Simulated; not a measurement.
# Single-point calculation of V3Pt

The run: single-point calculation of V3Pt (4 atoms in the cell). Method and program: DFT PBE, scalar-relativistic, plane waves, PAW, spin-polarised.

The structure derives from an entry of the Crystallography Open Database. It belongs to a series of runs on one base structure; here: states of the whole zone by energy, transport at constant relaxation time. Figures and captions count atoms from 1; the log counts them from 0 in places.

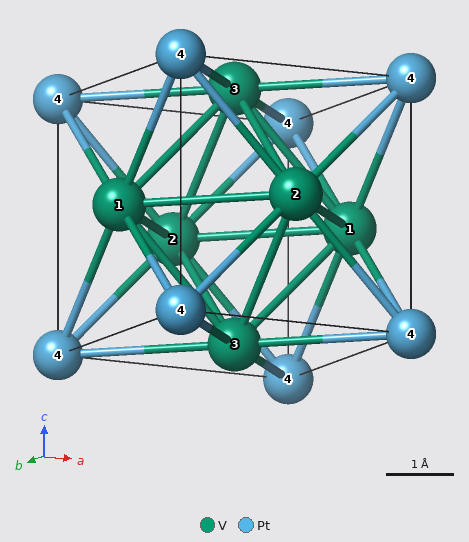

The structure as given in the input (ball-and-stick view of the cell of the calculation, seen at an oblique angle; atoms are numbered from 1 in the order of the input). An atom can appear more than once, as a periodic image. Near neighbours in the periodic cell (some may lie outside the picture): V has 4 Pt at 2.77 Å and 8 V at 2.77 Å; Pt has 12 V at 2.77 Å.

### Summary

- outcome: converged
- space group (tolerance 0.01 Å): Pm-3m (221)
- electrons treated: 57
- free energy: −21261.0588 eV
- Fermi energy: 17.000 eV
- gap on the k-point mesh: none (metallic)
- net moment of the cell: 0.46 μB
- integrated absolute moment: 0.46 μB
- pressure: −12.37 GPa
- largest force (length of the vector): under 0.001 eV/Å
- hardware: 4 threads of Arm Neoverse V1, 24 GiB of memory available, shared host
- wall time: 89 s (CPU time 5.8 min)
- peak memory: 0.96 GiB

Warnings of the run: the state was not tested for a lower one. Spin–orbit coupling is left out, which matters for Pt. The cell is under a tension of 12.4 GPa at this level, so it is not at its equilibrium volume.

### The input
```yaml
crystal:
  lattice:
    - [3.9179992046, 0.0, 0.0]
    - [0.0, 3.9179992046, 0.0]
    - [0.0, 0.0, 3.9179992046]
  atoms:
    - { symbol: V, position: [0.0, 0.5, 0.5], spin: 0.14 }
    - { symbol: V, position: [0.5, 0.0, 0.5], spin: 0.14 }
    - { symbol: V, position: [0.5, 0.5, 0.0], spin: 0.14 }
    - { symbol: Pt, position: [0.0, 0.0, 0.0] }
basis:
  ecutwfc: 420
  ecutrho_ratio: 4
kpoints:
  mp_grid: { grid: [10, 10, 10] }
hamiltonian:
  xc: pbe
scf:
  occupations: { method: gaussian, width: 0.05 }
  lower_state_search: "off"
output:
  forces: true
  stress: true
  eigenvalues: true
  populations: true
  states_by_energy: { minimum_broadening: 0.05 }
magnetization:
  spin_polarized: true
checkpoint:
  read: start.run
  write: ck
  compress: false
  write_wavefunctions: false
  write_every: 100000
```

Command:
```bash
dft run input.yaml --threads 4 --pin off --max-ram 9216MiB --backend cpu --events-out ev --progress --plain --runs-dir out
```

### What the program printed
```
Engine: dft, aarch64-unknown-linux-gnu
Pseudopotentials: kind: paw
Pseudopotential: V, paw, valence charge 13, recommended cutoff 420 eV (normal), V.paw
Pseudopotential: Pt, paw, valence charge 18, recommended cutoff 420 eV (normal), Pt.paw
Functional definition: PBE
  parameter kappa = 0.804
  parameter beta = 0.06672455060314922
  exchange = pbe_x(kappa = kappa, mu = beta*pi^2/3)
  correlation = pbe_c(beta = beta)
Crystal: 4 atoms, lattice volume = 60.144 Å³
Basis set: ecut = 420 eV, 1189 PW (Γ), exchange–correlation on 54×54×54 points (8 copies of the dense FFT grid, shifted against one another)
Bands: 35, of which v1, the nominal top of the filled ones, is band 29 counted from 1 (28 counted from 0)
Symmetry: 48 space group operations
Space group: Pm-3m (ITA 221), of the structure as read, at distance tolerance 3.9e-5 Å
Magnetic group: BNS 221.92 (UNI 1594), of the structure as read, at distance tolerance 3.9e-5 Å
k-points: 56 of 1000
Non-local potential: V, projectors of the file, l = 0: 3, l = 1: 2, l = 2: 3, l = 3: 1
Non-local potential: Pt, projectors of the file, l = 0: 3, l = 1: 2, l = 2: 2, l = 3: 1
PAW form: soft (Blöchl's): semilocal exchange-correlation on the pseudo side does not see the compensation charge
PAW one-centre angular grid: V, 590 points (default); XC on 64 Gauss nodes
PAW one-centre angular grid: Pt, 590 points (default); XC on 64 Gauss nodes
Initial density: read from a saved state, or passed on in memory by an earlier SCF of this step, an earlier step, the calling program or the single point that the run made first
Starting moments: Σ|m| = 0.42 μB on 3 of 4 sites; this step starts from the density that it was given
Initial wavefunctions: pseudopotential atomic-orbital guess
Functional: x = pbe(κ = 0.804, μ = 0.2195149727645171), c = pbe(β = 0.06672455060314922)
iter 1 solved again at ethr=5.98e-8 eV; its pass at ethr=3.10e-3 eV (dr2=3.41e-5 eV) is discarded
SCF iter   1: F=—  HF=-21261.058790 eV  |F-HF|=—  |Δ(HF+E_count)|=         —  Δρ=2.62e-7 (↑2.62e-7 ↓2.18e-7)  dr2=8.02e-11  dr2_m=3.82e-12  M=0.458 μB ∫|m|=0.459 μB  β_m=0.30  ethr=5.98e-8  ⟨swp⟩=3.0  Hψ=21666  notcnv=0
eigensolver tolerance schedule: the retry pair's looser diagonalisation over-reported the residual by 424726.67 of it (diagonalisation noise at an unbounded share of the residual, at the tolerance the schedule requests for it); recorded, not acted on — ethr = c·dr2/N_el stays at c = 1.0e-1
preconditioner: auto → Kerker (q_TF=auto, 2.704 Å⁻¹)  [metal: Δε(μ)=0.006 eV  Ē_g=3.782 eV  σ=0.050 eV  W_gap=0.06  n_scr=18 (ndim 8)  ℏωp=23.9 eV  f_vac=0.000  D(μ)=6.93/eV (n_scr^D=92)]
spin=Collinear: Kerker preconditioning applied to the charge; magnetization (m = ρ↑ − ρ↓) channel mixes plain (no charge-response kernel on spin).
SCF iter   2: F=-21261.058790 eV  HF=-21261.058790 eV  |F-HF|=2.18e-11  |Δ(HF+E_count)|=   2.83e-8  Δρ=1.79e-7 (↑1.08e-7 ↓1.79e-7)  dr2=3.14e-11  dr2_m=5.37e-12  M=0.458 μB ∫|m|=0.459 μB  ethr=1.00e-12  ⟨swp⟩=4.5  Hψ=12395  notcnv=0
SCF 1 converged in 2 iterations: F = -21261.058790 eV  dr2 = 3.14e-11
  greatest PAW one-centre occupation: 1.000 electrons in one spin orbital (limit 2), on the Pt atom at site 3 (counted from 0), in its partial waves of l = 0
NSCF: frozen V_eff on 8 k-points
SCF converged after 2 iterations
Magnetization: 0.4584 μB (28.7292 up, 28.2708 down)
Absolute magnetization: 0.4588 μB (∫|ρ↑−ρ↓|, with the PAW one-centre terms)
Spin contamination: 0.0030 ħ² per cell (⟨S²⟩ above its minimum at these occupations)
Per-site moments (μB) at R_I (Å): [(0.13083312445288195, 1.1428080700806658), (0.13083312445288184, 1.1428080700806658), (0.1308331244528819, 1.1428080700806658), (0.012683798360204735, 1.1428080700806658)]
Free energy (F): -21261.058790 eV
Harris-Foulkes:  -21261.058790 eV  (|F-HF|=2.18e-11)
Internal energy: -21261.050127 eV  (E = F + TS)
E sigma→0 (E₀):  -21261.054459 eV
Entropy (-TS):   -0.008663 eV (-2.166 meV/atom)
Fermi energy:    17.000071 eV
--- Per-component energies (eV) ---
  E_band       = -679.562788
  E_kinetic    = 1636.641081
  E_local      = -4488.741870  (includes V_loc(G=0)·N_el)
  E_nonlocal   = 58.823731
  E_hartree    = 1893.981464
  E_xc         = -651.297372
  E_vxc        = -796.405324  (∫ρ·V_xc dr)
  E_paw        = -12789.344572  (= ΣΔE_a)
  E_vpaw       = -877.844329  (= ΣTr[D̂ρ^β])
  E_aug_tail   = 0.000994  (compensation charges beyond the density's cutoff)
  E_ewald      = -6921.113583
  E_smearing   = -0.008663  (= −TS)
  E_closure    = -0.000000  (closes the sum)
  Σ components = -21261.058790   (vs F -21261.058790, Δ=0.00e0)
--- Forces (eV/Å), atoms counted from 1 ---
  atom   1  V      0.00000000     0.00000000     0.00000000
  atom   2  V     -0.00000000     0.00000000    -0.00000000
  atom   3  V     -0.00000000     0.00000000    -0.00000000
  atom   4  Pt     0.00000000    -0.00000000    -0.00000000
  max |Σ_I F_I| component: 1.56e-28 eV/Å
--- Stress (GPa, compression-positive) ---
      -12.365458      -0.000000       0.000000
       -0.000000     -12.365458       0.000000
       -0.000000       0.000000     -12.365458
  P = ⅓ Tr σ = -12.3655 GPa (-123.655 kbar)
--- Band table (eV; the first three rows and the last of 112) ---
  k-point 0 ↑: bands = ["-81.7787", "-47.2528", "-47.1359", "-47.1359", "-35.9520", "-35.9520", "-35.9520", "-21.2200", "-21.2200", "-21.2200", "-21.0053", "-21.0053", "-21.0053", "-20.7800", "-20.7800", "-20.7800", "9.2082", "11.8456", "11.8456", "12.6660", "12.6660", "12.6660", "13.5845", "16.2755", "16.2755", "16.2755", "17.6214", "17.6214", "19.1906", "19.1906", "19.1906", "19.2873", "19.2873", "19.5167", "19.6488"]
  k-point 1 ↑: bands = ["-81.7787", "-47.2503", "-47.1384", "-47.1358", "-35.9520", "-35.9519", "-35.9519", "-21.2144", "-21.2144", "-21.2118", "-21.0072", "-21.0072", "-21.0061", "-20.7907", "-20.7842", "-20.7842", "9.3264", "11.9007", "11.9178", "12.6979", "12.7145", "12.7145", "13.6422", "16.2201", "16.3042", "16.3042", "17.4969", "17.6438", "18.5137", "18.5137", "19.1107", "19.1872", "19.2504", "19.3074", "19.4464"]
  k-point 2 ↑: bands = ["-81.7787", "-47.2431", "-47.1457", "-47.1357", "-35.9523", "-35.9518", "-35.9518", "-21.1986", "-21.1986", "-21.1880", "-21.0130", "-21.0130", "-21.0083", "-20.8209", "-20.7955", "-20.7955", "9.6688", "12.0510", "12.1157", "12.7857", "12.8529", "12.8529", "13.8009", "16.0708", "16.3592", "16.3592", "17.0515", "17.7091", "17.7231", "17.7231", "18.3500", "18.9549", "19.0961", "19.1740", "19.1740"]
  k-point 55 ↓: bands = ["-81.7707", "-47.0480", "-47.0480", "-47.0480", "-35.9458", "-35.9458", "-35.9458", "-21.1752", "-21.0990", "-21.0990", "-21.0990", "-20.7383", "-20.7383", "-20.7383", "-20.6275", "-20.6275", "12.1208", "12.1208", "12.1208", "12.4050", "14.0105", "14.0105", "16.1647", "16.1647", "16.1647", "17.0331", "17.0331", "17.0331", "17.2390", "17.2390", "17.2390", "17.6193", "19.1640", "19.1640", "19.1640"]
--- Löwdin populations: 4 sites ---
  site symbol       q [e]    m [muB]
     0      V     12.7935     0.1473
     1      V     12.7935     0.1473
     2      V     12.7935     0.1473
     3     Pt     17.9201     0.0085
  spilling = 0.012272 (of n_electrons = 57.000000)
```

### File populations.tsv
```
# site	symbol	l	j	q_up	q_dn
# orbitals = lowdin
# n_electrons = 57.000000
# spilling = 0.012272
0	V	0_3S	-	0.994399	0.994387
0	V	0_4S	-	0.435518	0.433430
0	V	1_3P	-	2.996660	2.996461
0	V	2_3D	-	2.043829	1.898785
1	V	0_3S	-	0.994399	0.994387
1	V	0_4S	-	0.435518	0.433430
1	V	1_3P	-	2.996660	2.996461
1	V	2_3D	-	2.043829	1.898785
2	V	0_3S	-	0.994399	0.994387
2	V	0_4S	-	0.435518	0.433430
2	V	1_3P	-	2.996660	2.996461
2	V	2_3D	-	2.043829	1.898785
3	Pt	0_5S	-	0.986853	0.986804
3	Pt	0_6S	-	0.556471	0.558120
3	Pt	1_5P	-	2.996864	2.996798
3	Pt	2_5D	-	4.424098	4.414106
```

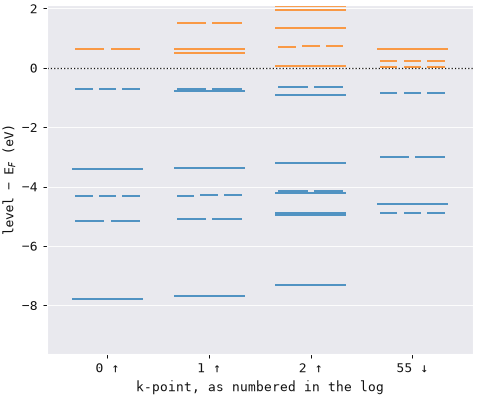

Kohn–Sham levels near the Fermi level (dotted) at the few k-points that the log prints; levels within 0.02 eV of each other stand side by side. The system is metallic on the full mesh.
